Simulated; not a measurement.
# Run report: Cu3Pt, field-gradient calculation

The run: field-gradient calculation of Cu3Pt (P4/mmm, 4 atoms in the cell). Method and program: DFT, LDA, PAW with the program's default frozen-core files, scalar-relativistic, no spin polarisation.

The structure derives from an entry of the Crystallography Open Database. It belongs to a series of runs on one base structure; here: equal xx and yy strain of +1 %, PAW files. Figures and captions count atoms from 1; the log counts them from 0 in places.

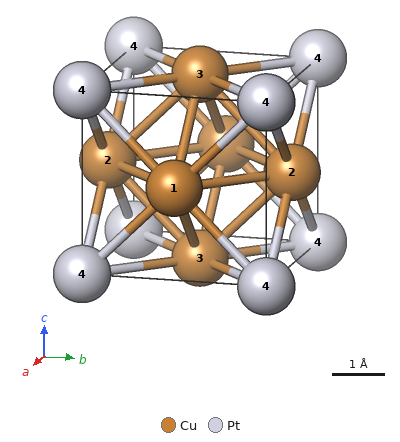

Figure 1. The input geometry (ball-and-stick view of the cell of the calculation, seen slightly off an axis; atoms are numbered from 1 in the order of the input). An atom can appear more than once, as a periodic image.

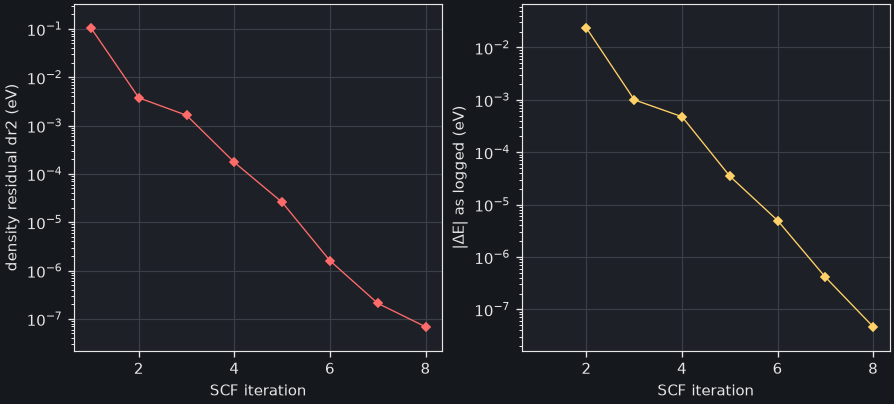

Figure 2. Convergence of the self-consistent field: density residual dr2 and size of the energy change against the SCF iteration. The residual falls at every step.

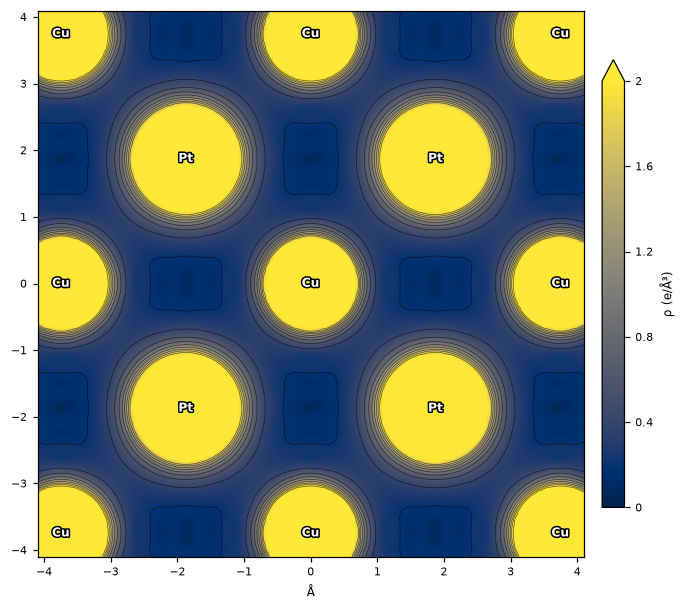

Figure 3. Valence electron density on the (001) plane of the conventional cell. Atoms in the plane: Cu and Pt. Cu–Pt (2.65 Å): the density is about 0.35 e/Å³ at the midpoint. Away from the nuclei the density in this plane falls to 0.08 e/Å³ at its lowest. In a PAW calculation such maps are meaningful between the atoms, not at the nuclei.

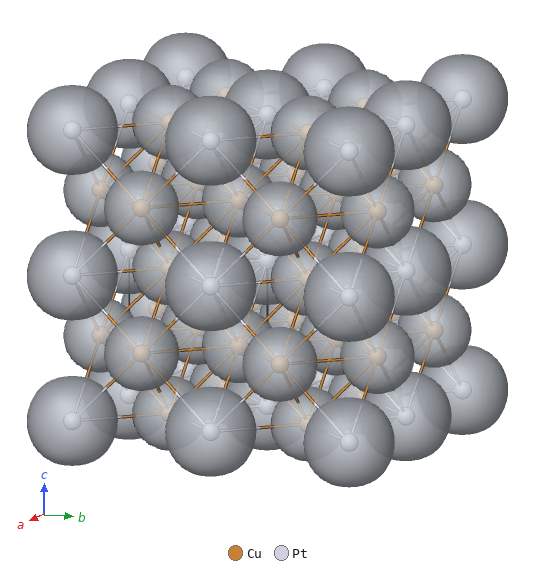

Figure 4. Isosurface of the valence charge density (pseudo) at 0.5 e/Å³ (grey), seen slightly off an axis. Sticks mark near contacts. The outline is the cell set on symmetry axes. At this value the density breaks into separate islands; it holds about 85 % of the electrons treated as valence (semicore included). It is pinched off along the Cu–Cu (2.64 Å) and Cu–Pt (2.64 Å) contacts. On the grid the lowest density along these lines, outside the cores, is 0.23 e/Å³ (Cu–Cu, 2.64 Å) and 0.33 e/Å³ (Cu–Pt, 2.64 Å).

These pictures come from the run below.

Input
```yaml
crystal:
  lattice:
    - [3.7471, 0.0, 0.0]
    - [0.0, 3.7471, 0.0]
    - [0.0, 0.0, 3.71]
  atoms:
    - { symbol: Cu, position: [0.0, 0.5, 0.5] }
    - { symbol: Cu, position: [0.5, 0.0, 0.5] }
    - { symbol: Cu, position: [0.5, 0.5, 0.0] }
    - { symbol: Pt, position: [0.0, 0.0, 0.0] }
kpoints:
  mp_grid: { grid: [9, 9, 9] }
scf:
  occupations: { method: fermi_dirac, width: 0.05 }
hamiltonian:
  xc: lda
  pseudopotentials: { kind: paw }
output:
  forces: true
  stress: true
  eigenvalues: true
  efg: { contact_densities: true }
  write_density: true
  write_potential: true
  elf: true
  volumetric_format: npy
```

Run as:
```bash
dft run input.yaml --threads 1 --pin off --max-ram 4096MiB --backend cpu --events-out ev --progress --plain --runs-dir out
```

The program's output
```
Pt: output.efg is read without spin–orbit coupling, which moves field gradients at and beside such atoms by some per cent and up to a factor of two; PAW files take it under magnetization.noncollinear and magnetization.spin_orbit
Engine: dft, aarch64-unknown-linux-gnu
Pseudopotentials: kind: paw
Pseudopotential: Cu, paw, valence charge 19, recommended cutoff 420 eV (normal), Cu.paw
Pseudopotential: Pt, paw, valence charge 18, recommended cutoff 420 eV (normal), Pt.paw
Functional definition: SPW92
  exchange = slater_x
  correlation = pw_c
Crystal: 4 atoms, lattice volume = 52.091 Å³
Basis set: ecut = 420 eV, 1021 PW (Γ)
Bands: 45, of which v1, the nominal top of the filled ones, is band 38 counted from 1 (37 counted from 0)
Symmetry: 16 space group operations
Space group: P4/mmm (ITA 123), of the structure as read, at distance tolerance 3.7e-5 Å
k-points: 75 of 729
Non-local potential: Cu, projectors of the file, l = 0: 3, l = 1: 2, l = 2: 3, l = 3: 1
Non-local potential: Pt, projectors of the file, l = 0: 3, l = 1: 2, l = 2: 2, l = 3: 1
PAW form: soft (Blöchl's): semilocal exchange-correlation on the pseudo side does not see the compensation charge
PAW frozen core: Cu, regenerated for the run's functional, and the local potential with it (the file was generated under x = pbe(κ = 0.804, μ = 0.2195149727645171), c = pbe(β = 0.06672455060314922))
PAW frozen core: Pt, regenerated for the run's functional, and the local potential with it (the file was generated under x = pbe(κ = 0.804, μ = 0.2195149727645171), c = pbe(β = 0.06672455060314922))
PAW one-centre angular grid: Cu, 590 points (default); XC on 64 Gauss nodes
PAW one-centre angular grid: Pt, 590 points (default); XC on 64 Gauss nodes
Initial density: superposition of atomic densities (neutral atoms: chi_scale 0, normalization atom), corrected by the library's trained network
Initial wavefunctions: pseudopotential atomic-orbital guess
Functional: x = slater, c = lda
SCF iter   1: F=—  HF=-31912.466740 eV  |F-HF|=—  |Δ(HF+E_count)|=         —  Δρ=2.09e-2  dr2=1.04e-1  ethr=1.77e-3  ⟨swp⟩=6.1  Hψ=11475  notcnv=0  defer=5
preconditioner: auto → Kerker (q_TF=auto, 2.899 Å⁻¹)  [metal: Δε(μ)=0.024 eV  Ē_g=9.472 eV  σ=0.050 eV  W_gap=0.12  n_scr=18 (ndim 8)  ℏωp=33.7 eV  f_vac=0.000  D(μ)=1.95/eV (n_scr^D=18)]
SCF iter   2: F=—  HF=-31912.443356 eV  |F-HF|=—  |Δ(HF+E_count)|=   2.34e-2  Δρ=3.11e-3  dr2=3.75e-3  ethr=1.39e-4  ⟨swp⟩=2.0  Hψ=5888  notcnv=0  defer=137
SCF iter   3: F=—  HF=-31912.442351 eV  |F-HF|=—  |Δ(HF+E_count)|=   1.00e-3  Δρ=2.42e-3  dr2=1.63e-3  ethr=5.00e-6  ⟨swp⟩=2.4  Hψ=4547  notcnv=0  defer=137
SCF iter   4: F=—  HF=-31912.441876 eV  |F-HF|=—  |Δ(HF+E_count)|=   4.76e-4  Δρ=6.41e-4  dr2=1.73e-4  ethr=2.18e-6  ⟨swp⟩=1.0  Hψ=3241  notcnv=0  defer=137
SCF iter   5: F=—  HF=-31912.441841 eV  |F-HF|=—  |Δ(HF+E_count)|=   3.48e-5  Δρ=1.48e-4  dr2=2.58e-5  ethr=2.31e-7  ⟨swp⟩=2.2  Hψ=3920  notcnv=0  defer=137
SCF iter   6: F=—  HF=-31912.441836 eV  |F-HF|=—  |Δ(HF+E_count)|=   4.96e-6  Δρ=3.62e-5  dr2=1.60e-6  ethr=3.45e-8  ⟨swp⟩=1.5  Hψ=3376  notcnv=0  defer=137
SCF iter   7: F=—  HF=-31912.441836 eV  |F-HF|=—  |Δ(HF+E_count)|=   4.11e-7  Δρ=2.05e-5  dr2=2.10e-7  ethr=2.14e-9  ⟨swp⟩=2.1  Hψ=4607  notcnv=0  defer=137
SCF iter   8: F=-31912.441836 eV  HF=-31912.441836 eV  |F-HF|=8.47e-8  |Δ(HF+E_count)|=   4.64e-8  Δρ=1.29e-5  dr2=6.87e-8  ethr=1.33e-10  ⟨swp⟩=10.7  Hψ=22150  notcnv=0
SCF 1 converged in 8 iterations: F = -31912.441836 eV  dr2 = 6.87e-8
  greatest PAW one-centre occupation: 1.000 electrons in one spin orbital (limit 2), on the Cu atom at site 2 (counted from 0), in its partial waves of l = 0
SCF converged after 8 iterations
Free energy (F): -31912.441836 eV
Harris-Foulkes:  -31912.441836 eV  (|F-HF|=8.47e-8)
Internal energy: -31912.427252 eV  (E = F + TS)
E sigma→0 (E₀):  -31912.434544 eV
Entropy (-TS):   -0.014583 eV (-3.646 meV/atom)
Fermi energy:    17.259040 eV
--- Per-component energies (eV) ---
  E_band       = -1241.071567
  E_kinetic    = 1538.484560
  E_local      = -13984.250317  (includes V_loc(G=0)·N_el)
  E_nonlocal   = 1393.387989
  E_hartree    = 6058.285915
  E_xc         = -526.578007
  E_vxc        = -647.944638  (∫ρ·V_xc dr)
  E_paw        = -13960.767780  (= ΣΔE_a)
  E_vpaw       = -1657.327600  (= ΣTr[D̂ρ^β])
  E_aug_tail   = 0.000643  (compensation charges beyond the density's cutoff)
  E_ewald      = -12432.803105
  E_core_change = 1.812850  (= ΣΔE_core)
  E_smearing   = -0.014583  (= −TS)
  E_closure    = 0.000000  (closes the sum)
  Σ components = -31912.441836   (vs F -31912.441836, Δ=0.00e0)
--- Forces (eV/Å), atoms counted from 1 ---
  atom   1  Cu     0.00000000    -0.00000000     0.00000000
  atom   2  Cu    -0.00000000    -0.00000000     0.00000000
  atom   3  Cu    -0.00000000    -0.00000000     0.00000000
  atom   4  Pt     0.00000000     0.00000000     0.00000000
  max |Σ_I F_I| component: 3.16e-29 eV/Å
--- Stress (GPa, compression-positive) ---
      -15.154443       0.000000       0.000000
        0.000000     -15.154443       0.000000
        0.000000       0.000000     -14.620880
  P = ⅓ Tr σ = -14.9766 GPa (-149.766 kbar)
--- PAW observables at the nuclei: V_zz in 10²¹ V/m², potentials from the cell's mean, atoms counted from 1 ---
  atom   1  Cu V_zz =    +2.467002   η = 0.0294   by run symmetry: allowed
            electrostatic potential = -3764.274621 V   contact ρ = 146776.651847 e/Å³
  atom   2  Cu V_zz =    +2.467002   η = 0.0294   by run symmetry: allowed
            electrostatic potential = -3764.274621 V   contact ρ = 146776.651847 e/Å³
  atom   3  Cu V_zz =    +2.428262   η = 0.0000   by run symmetry: allowed
            electrostatic potential = -3764.263704 V   contact ρ = 146776.398094 e/Å³
  atom   4  Pt V_zz =    -0.040458   η = 0.0000   by run symmetry: allowed
            electrostatic potential = -16120.043070 V   contact ρ = 12038590.655654 e/Å³
--- Band table (eV; the first three rows and the last of 75) ---
  k-point 0: bands = ["-94.0046", "-93.9930", "-93.9893", "-80.7082", "-51.8477", "-51.8428", "-51.8428", "-51.8101", "-51.8101", "-51.8071", "-51.7944", "-51.7909", "-51.7909", "-34.8269", "-34.8269", "-34.8251", "8.1739", "11.9852", "11.9885", "12.8099", "12.8120", "12.8120", "13.0244", "14.6209", "14.6209", "14.6748", "15.4921", "15.5354", "15.9641", "16.0767", "16.0921", "16.0921", "16.6061", "16.6202", "17.1146", "17.1625", "17.1625", "19.0603", "19.0603", "19.2575", "24.2395", "25.7590", "25.9148", "28.6716", "28.6716"]
  k-point 1: bands = ["-94.0044", "-93.9932", "-93.9893", "-80.7081", "-51.8463", "-51.8418", "-51.8418", "-51.8106", "-51.8106", "-51.8071", "-51.7959", "-51.7914", "-51.7914", "-34.8269", "-34.8269", "-34.8260", "8.3282", "12.0578", "12.0588", "12.8541", "12.8632", "12.8632", "13.0649", "14.6252", "14.6586", "14.6586", "15.4950", "15.5066", "15.9269", "15.9347", "15.9347", "16.0768", "16.5256", "16.5541", "16.8154", "16.8154", "17.1087", "18.5114", "19.6061", "19.6061", "24.5363", "25.6125", "26.6693", "28.6502", "28.6502"]
  k-point 2: bands = ["-94.0039", "-93.9937", "-93.9893", "-80.7081", "-51.8421", "-51.8389", "-51.8389", "-51.8123", "-51.8123", "-51.8073", "-51.8003", "-51.7926", "-51.7926", "-34.8285", "-34.8270", "-34.8270", "8.7802", "12.1890", "12.2608", "12.9794", "13.0164", "13.0164", "13.1918", "14.4859", "14.7712", "14.7712", "15.3812", "15.4713", "15.4713", "15.5442", "15.8111", "16.0771", "16.2048", "16.3208", "16.3208", "16.4244", "17.0940", "17.1842", "20.7114", "20.7114", "24.8201", "25.2518", "27.9783", "27.9783", "28.3724"]
  k-point 74: bands = ["-94.0027", "-93.9922", "-93.9920", "-80.7079", "-51.8624", "-51.8368", "-51.8368", "-51.8288", "-51.8026", "-51.7969", "-51.7934", "-51.7933", "-51.7886", "-34.8318", "-34.8318", "-34.8309", "11.8468", "11.9116", "11.9174", "12.5395", "14.3052", "14.3793", "14.5596", "14.6157", "14.6480", "14.6662", "14.6993", "14.7326", "15.7205", "15.7275", "15.7732", "15.9701", "16.3574", "16.3723", "16.3825", "16.5172", "16.5192", "17.3457", "17.5198", "17.5204", "21.1944", "22.5701", "22.6143", "23.0344", "35.4322"]
```

File rho_z.tsv
```
# z_ang	rho[e/angstrom^3]
# format = dft-planar-average/11
# lattice	3.747100000	0.000000000	0.000000000
# lattice	0.000000000	3.747100000	0.000000000
# lattice	0.000000000	0.000000000	3.710000000
# sites	4
# site	29	0.000000000	1.873550000	1.855000000
# site	29	1.873550000	0.000000000	1.855000000
# site	29	1.873550000	1.873550000	0.000000000
# site	78	0.000000000	0.000000000	0.000000000
0.000000	3.026774e0
0.148400	2.659124e0
0.296800	1.886175e0
0.445200	1.195093e0
0.593600	7.383114e-1
0.742000	4.759864e-1
0.890400	3.554765e-1
1.038800	3.383406e-1
1.187200	4.356150e-1
1.335600	7.381507e-1
1.484000	1.430626e0
1.632400	2.585966e0
1.780800	3.645024e0
1.929200	3.645024e0
2.077600	2.585966e0
2.226000	1.430626e0
2.374400	7.381507e-1
2.522800	4.356150e-1
2.671200	3.383406e-1
2.819600	3.554765e-1
2.968000	4.759864e-1
3.116400	7.383114e-1
3.264800	1.195093e0
3.413200	1.886175e0
3.561600	2.659124e0
```

File v_z.tsv
```
# z_ang	v_es[eV]	v_tot[eV]
# format = dft-planar-average/11
# xc	lda
# density_cutoff_ev	1680
# datasets	Cu=:simpson_from_first_knot:soft:shift=-2679975	Pt=:simpson_from_first_knot:soft:shift=-1952590
# lattice	3.747100000	0.000000000	0.000000000
# lattice	0.000000000	3.747100000	0.000000000
# lattice	0.000000000	0.000000000	3.710000000
# sites	4
# site	29	0.000000000	1.873550000	1.855000000
# site	29	1.873550000	0.000000000	1.855000000
# site	29	1.873550000	1.873550000	0.000000000
# site	78	0.000000000	0.000000000	0.000000000
0.000000	-2.018548e-1	-1.526544e1
0.148400	5.266923e-1	-1.433436e1
0.296800	2.652480e0	-1.164344e1
0.445200	5.931902e0	-7.557067e0
0.593600	9.835350e0	-2.771542e0
0.742000	1.343978e1	1.610656e0
0.890400	1.566893e1	4.355383e0
1.038800	1.569515e1	4.538930e0
1.187200	1.372361e1	2.376711e0
1.335600	1.072029e1	-1.065727e0
1.484000	7.760168e0	-4.583521e0
1.632400	5.606750e0	-7.268673e0
1.780800	4.517255e0	-8.691890e0
1.929200	4.517255e0	-8.691890e0
2.077600	5.606750e0	-7.268673e0
2.226000	7.760168e0	-4.583521e0
2.374400	1.072029e1	-1.065727e0
2.522800	1.372361e1	2.376711e0
2.671200	1.569515e1	4.538930e0
2.819600	1.566893e1	4.355383e0
2.968000	1.343978e1	1.610656e0
3.116400	9.835350e0	-2.771542e0
3.264800	5.931902e0	-7.557067e0
3.413200	2.652480e0	-1.164344e1
3.561600	5.266923e-1	-1.433436e1
```

Summary

| quantity | value |
| --- | --- |
| outcome | converged |
| space group (tolerance 0.01 Å) | P4/mmm (123) |
| electrons treated | 75 |
| free energy | −31912.4418 eV |
| Fermi energy | 17.259 eV |
| pressure | −14.98 GPa |
| field gradient V_zz (10²¹ V/m²) | Cu 2.47, Cu 2.47, Cu 2.43, Pt −0.0405 |
| largest force (length of the vector) | under 0.001 eV/Å |
| hardware | 1 thread of Arm Neoverse V2, 24 GiB of memory available, shared host |
| wall time | 12 s |
| peak memory | 0.48 GiB |

The program warns: the field gradients leave out spin–orbit coupling. Spin–orbit coupling is left out, which matters for Pt. The cell is under a tension of 15.0 GPa at this level, so it is not at its equilibrium volume.
